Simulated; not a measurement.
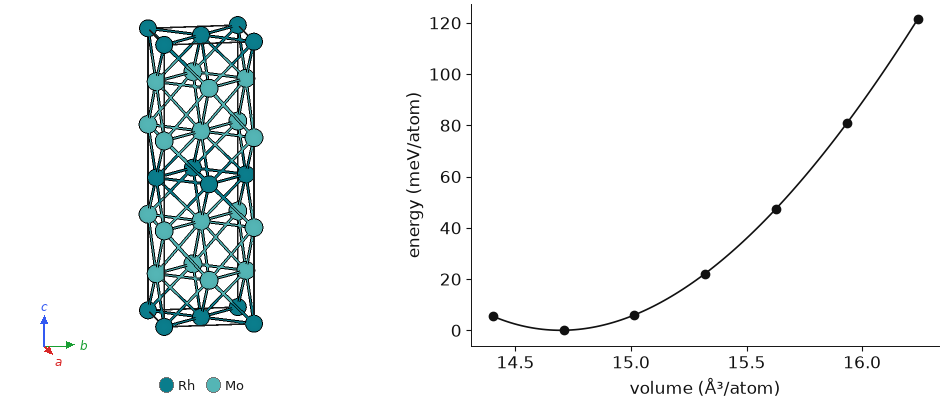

The plot gives the computed energy against volume for Mo₂Rh, space group Fmmm (No. 69). The conventional cell is drawn beside the plot.

Structure:
```yaml
crystal:
  lattice:
    - [0.00000, 1.97375, 6.20880]
    - [1.87533, 0.00000, 6.20880]
    - [1.87533, 1.97375, 0.00000]
  atoms:
    - { symbol: Rh, position: [0.00000, 0.00000, 0.00000] }
    - { symbol: Mo, position: [0.65942, 0.65942, 0.34058] }
    - { symbol: Mo, position: [0.34058, 0.34058, 0.65942] }
```

Calculation: all-electron LAPW DFT, no spin polarisation; energies at scaled volumes of the given cell, shape and fractions fixed, counted from the fit's minimum, third-order Birch-Murnaghan fit. Level: PBEsol.

k mesh 10×10×10; occupations Fermi–Dirac; smearing width 0.05 eV; potentials all electron LAPW, scalar relativistic; program settings basis error eV/atom 0.001.

> Give the fitted equation-of-state parameters.

A third-order Birch–Murnaghan fit gives V0 = 14.70 Å³/atom, B0 = 288 GPa and B′ = 4.6.

Caveats: shape and atomic fractions are frozen while scaling, which makes layered, chain and framework solids too stiff.

The computed values:

| volume (Å³/atom) | energy (meV/atom) |
| --- | --- |
| 14.40 | 5 |
| 14.71 | 0 |
| 15.01 | 6 |
| 15.32 | 22 |
| 15.63 | 47 |
| 15.93 | 81 |
| 16.24 | 121 |

Run time: the PBEsol equation of state behind this (3 atoms in its input) took 9.1 min on 2 threads of Arm Neoverse V2. The host was shared, so the time is rough. The program was a development build.
